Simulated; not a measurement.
# Single-point calculation of ZnSe

System: ZnSe (F-43m, 2 atoms in the cell).
Method: DFT, PBEsol, plane waves, PAW, no spin polarisation.

The structure derives from a Materials Project entry. Figures and captions count atoms from 1; the log counts them from 0 in places.

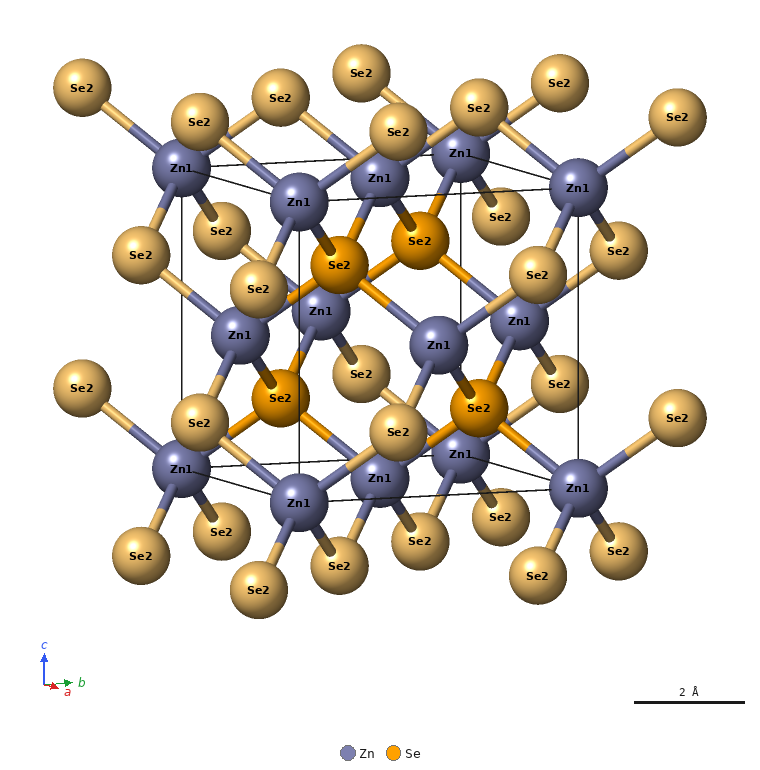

The input geometry (ball-and-stick view of the cell 4 times as large as that of the calculation, set on its symmetry axes, seen slightly off an axis; neighbours outside the cell are drawn fainter; atoms are numbered from 1 in the order of the input).

**The input**
```yaml
crystal:
  lattice:
    - [0.0, 2.7659721671, 2.7659721671]
    - [2.7659721671, 0.0, 2.7659721671]
    - [2.7659721671, 2.7659721671, 0.0]
  atoms:
    - { symbol: Zn, position: [0.0, 0.0, 0.0] }
    - { symbol: Se, position: [0.75, 0.75, 0.75] }
basis:
  ecutwfc: 420
kpoints:
  mp_grid: { grid: [8, 8, 8] }
hamiltonian:
  xc: pbesol
scf:
  occupations: { method: gaussian, width: 0.02 }
  mixing: { algorithm: msr1, beta: 0.5, preconditioner: local_kerker }
output:
  forces: true
  eigenvalues: true
  stress: true
```

Machine: 1 thread of Intel Xeon @ 2.50GHz (Skylake/Cascade Lake), 64 GiB of memory available, shared host.

Run as:
```bash
dft run input.yaml --threads 1 --pin off --max-ram 2560MiB --backend cpu --events-out ev --progress --plain --runs-dir out
```

**What the program printed**
```
Engine: dft, x86_64-unknown-linux-gnu
Pseudopotentials: kind: paw
Pseudopotential: Zn, paw, valence charge 12, recommended cutoff 420 eV (normal), Zn.paw
Pseudopotential: Se, paw, valence charge 16, recommended cutoff 420 eV (normal), Se.paw
Functional definition: PBEsol
  exchange = pbesol_x
  correlation = pbesol_c
Crystal: 2 atoms, lattice volume = 42.323 Å³
Basis set: ecut = 420 eV, 869 PW (Γ), exchange–correlation on 54×54×54 points (8 copies of the dense FFT grid, shifted against one another)
Bands: 18, of which v1, the nominal top of the filled ones, is band 14 counted from 1 (13 counted from 0)
Symmetry: 24 space group operations
Space group: F-43m (ITA 216), of the structure as read, at distance tolerance 3.5e-5 Å
k-points: 29 of 512 (time reversal used)
Non-local potential: Zn, projectors of the file, l = 0: 2, l = 1: 2, l = 2: 3, l = 3: 1
Non-local potential: Se, projectors of the file, l = 0: 2, l = 1: 2, l = 2: 3, l = 3: 1
PAW form: soft (Blöchl's): semilocal exchange-correlation on the pseudo side does not see the compensation charge
PAW frozen core: Zn, regenerated for the run's functional, and the local potential with it (the file was generated under x = pbe(κ = 0.804, μ = 0.2195149727645171), c = pbe(β = 0.06672455060314922))
PAW frozen core: Se, regenerated for the run's functional, and the local potential with it (the file was generated under x = pbe(κ = 0.804, μ = 0.2195149727645171), c = pbe(β = 0.06672455060314922))
PAW one-centre angular grid: Zn, 590 points (default); XC on 64 Gauss nodes
PAW one-centre angular grid: Se, 590 points (default); XC on 64 Gauss nodes
Initial density: superposition of atomic densities (neutral atoms: chi_scale 0, normalization atom), corrected by the library's trained network
Initial wavefunctions: pseudopotential atomic-orbital guess
Functional: x = pbesol(κ = 0.804, μ = 0.12345679012345678), c = pbesol(β = 0.046)
SCF iter   1: F=—  HF=-8706.428574 eV  |F-HF|=—  |Δ(HF+E_count)|=         —  Δρ=4.09e-3  dr2=6.37e-3  ethr=1.77e-3  ⟨swp⟩=5.9  Hψ=2764  notcnv=0
SCF iter   2: F=—  HF=-8706.426581 eV  |F-HF|=—  |Δ(HF+E_count)|=   1.99e-3  Δρ=1.36e-3  dr2=1.38e-3  ethr=2.28e-5  ⟨swp⟩=2.0  Hψ=1102  notcnv=0
SCF iter   3: F=—  HF=-8706.426276 eV  |F-HF|=—  |Δ(HF+E_count)|=   3.05e-4  Δρ=1.07e-3  dr2=4.12e-4  ethr=4.92e-6  ⟨swp⟩=2.0  Hψ=871  notcnv=0
SCF iter   4: F=—  HF=-8706.426159 eV  |F-HF|=—  |Δ(HF+E_count)|=   1.17e-4  Δρ=2.46e-4  dr2=2.27e-5  ethr=1.47e-6  ⟨swp⟩=2.0  Hψ=778  notcnv=0
SCF iter   5: F=—  HF=-8706.426160 eV  |F-HF|=—  |Δ(HF+E_count)|=   2.53e-7  Δρ=9.82e-5  dr2=2.10e-6  ethr=8.11e-8  ⟨swp⟩=2.3  Hψ=843  notcnv=0
SCF iter   6: F=-8706.426160 eV  HF=-8706.426160 eV  |F-HF|=4.36e-8  |Δ(HF+E_count)|=   8.85e-7  Δρ=9.78e-6  dr2=2.67e-8  ethr=3.57e-10  ⟨swp⟩=5.0  Hψ=2756  notcnv=0
SCF 1 converged in 6 iterations: F = -8706.426160 eV  dr2 = 2.67e-8
  greatest PAW one-centre occupation: 1.000 electrons in one spin orbital (limit 2), on the Se atom at site 1 (counted from 0), in its partial waves of l = 2
```

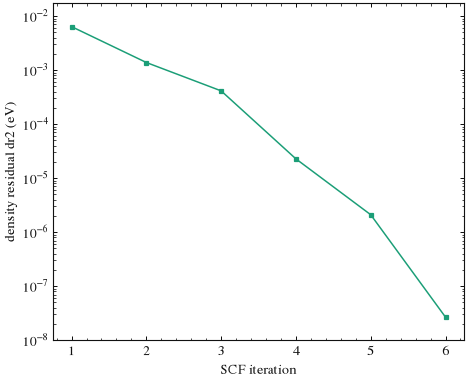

Convergence of the self-consistent field: density residual dr2 against the SCF iteration. The residual falls at every step.

```
SCF converged after 6 iterations
Free energy (F): -8706.426160 eV
Harris-Foulkes:  -8706.426160 eV  (|F-HF|=4.36e-8)
Internal energy: -8706.426160 eV  (E = F + TS)
E sigma→0 (E₀):  -8706.426160 eV
Fermi energy:    8.414701 eV
--- Per-component energies (eV) ---
  E_band       = -363.351487
  E_kinetic    = 251.848603
  E_local      = -4284.419976  (includes V_loc(G=0)·N_el)
  E_nonlocal   = 22.023039
  E_hartree    = 1988.009882
  E_xc         = -240.063200
  E_vxc        = -151.998769  (∫ρ·V_xc dr)
  E_paw        = -3657.962939  (= ΣΔE_a)
  E_vpaw       = -176.813878  (= ΣTr[D̂ρ^β])
  E_aug_tail   = -0.000916  (compensation charges beyond the density's cutoff)
  E_ewald      = -2787.666458
  E_core_change = 1.805805  (= ΣΔE_core)
  E_smearing   = -0.000000  (= −TS)
  E_closure    = 0.000000  (closes the sum)
  Σ components = -8706.426160   (vs F -8706.426160, Δ=0.00e0)
--- Forces (eV/Å), atoms counted from 1 ---
  atom   1  Zn    -0.00000000     0.00000000     0.00000000
  atom   2  Se     0.00000000     0.00000000    -0.00000000
  max |Σ_I F_I| component: 1.67e-16 eV/Å
--- Stress (GPa, compression-positive) ---
        4.025527      -0.000000      -0.000000
        0.000000       4.025527       0.000000
       -0.000000       0.000000       4.025527
  P = ⅓ Tr σ = 4.0255 GPa (40.255 kbar)
--- Band table (eV; the first three rows and the last of 29) ---
  k-point 0: bands = ["-39.3896", "-39.3896", "-39.3896", "-39.3837", "-39.3837", "-6.1012", "0.8361", "0.8361", "0.8361", "1.2778", "1.2778", "7.6846", "7.6846", "7.6846", "9.1445", "13.3975", "13.3975", "13.3975"]
  k-point 1: bands = ["-39.3896", "-39.3895", "-39.3895", "-39.3836", "-39.3836", "-5.9850", "0.8368", "0.8548", "0.8548", "1.2759", "1.2759", "6.2878", "7.5089", "7.5089", "10.1332", "13.3794", "13.6789", "13.6789"]
  k-point 2: bands = ["-39.3896", "-39.3895", "-39.3895", "-39.3836", "-39.3836", "-5.6807", "0.8794", "0.8958", "0.8958", "1.2774", "1.2774", "4.4118", "7.1384", "7.1384", "10.5194", "14.0791", "14.0791", "14.3549"]
  k-point 28: bands = ["-39.3895", "-39.3894", "-39.3891", "-39.3837", "-39.3835", "-4.8493", "0.9518", "1.0847", "1.2234", "1.2422", "1.6406", "2.6016", "4.5792", "4.6220", "13.0402", "13.5358", "14.7090", "15.2557"]
```

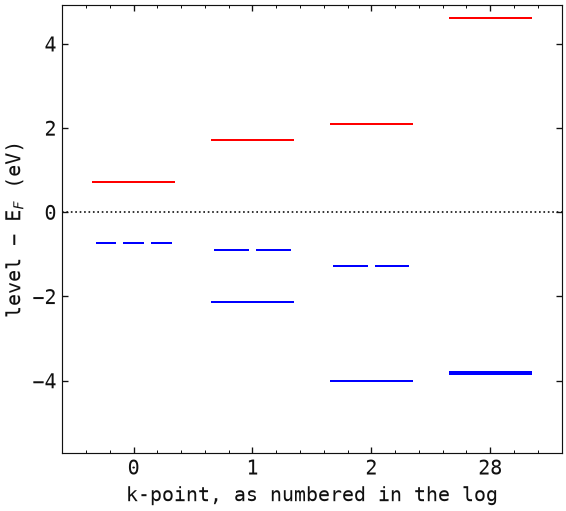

Kohn–Sham levels near the Fermi level (dotted) at the few k-points that the log prints; levels within 0.02 eV of each other stand side by side. Among these points the highest filled and lowest empty levels are 1.46 eV apart, which is the gap on the mesh.

**Results in brief**

```tsv
quantity	value
outcome	converged
space group (tolerance 0.01 Å)	F-43m (216)
electrons treated	28
free energy	−8706.4262 eV
Fermi energy	8.415 eV
gap on the k-point mesh	1.46 eV
pressure	4.03 GPa
largest force (length of the vector)	under 0.001 eV/Å
wall time	2.5 s
peak memory	0.37 GiB
```

**Notes**

Settings chosen away from the usual ones: scf.mixing.algorithm set to msr1; scf.mixing.beta set to 0.5; scf.mixing.preconditioner set to local_kerker.
